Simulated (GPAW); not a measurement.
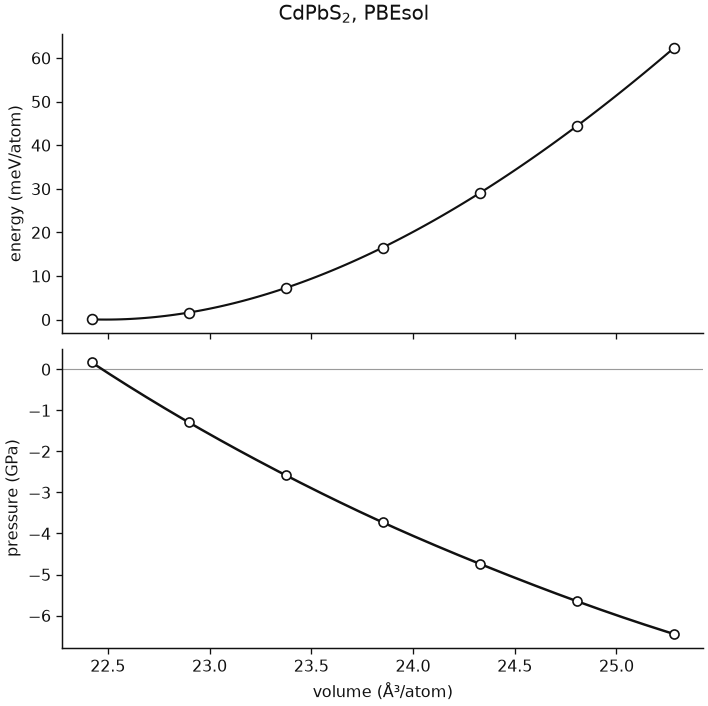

Caption: Energy and pressure against volume for CdPbS₂, space group R-3m (No. 166).

A third-order Birch–Murnaghan fit gives V0 = 22.49 Å³/atom, B0 = 71.7 GPa and B′ = 4.6. The energy rises from 0.05 meV/atom at volume 22.42 Å³/atom to 62.32 meV/atom at 25.28 Å³/atom. The pressure falls from 0.17 GPa at volume 22.42 Å³/atom to −6.45 GPa at 25.28 Å³/atom, and changes sign near 22.48 Å³/atom.

Computed with GPAW 26.7.0: PAW DFT in plane waves, on a grid or in atomic orbitals, no spin polarisation; energies at scaled volumes of the given cell, shape and fractions fixed, counted from the fit's minimum, third-order Birch-Murnaghan fit. Level: PBEsol.

- k mesh: 5×5×5
- occupations: Fermi–Dirac
- smearing width: 0.05 eV
- potentials: PAW data sets made by gpaw setup for the functional
- wave cutoff: 600 eV
- program settings: basis pw

Cell as given: a = 7.029 Å, b = 7.029 Å, c = 7.029 Å, α = 33.73°, β = 33.73°, γ = 33.73°; 4 atoms.

Keep in mind: the fit and the printed pressures don't fully agree, or the minimum lies near the end of the range; spin-orbit coupling left out, heavy elements; shape and atomic fractions are frozen while scaling, which makes layered, chain and framework solids too stiff.

The PBEsol equation of state behind this (4 atoms in its input) took 8.1 min (wall time) on one thread of Arm Neoverse V2. The host was shared, so the time is rough.
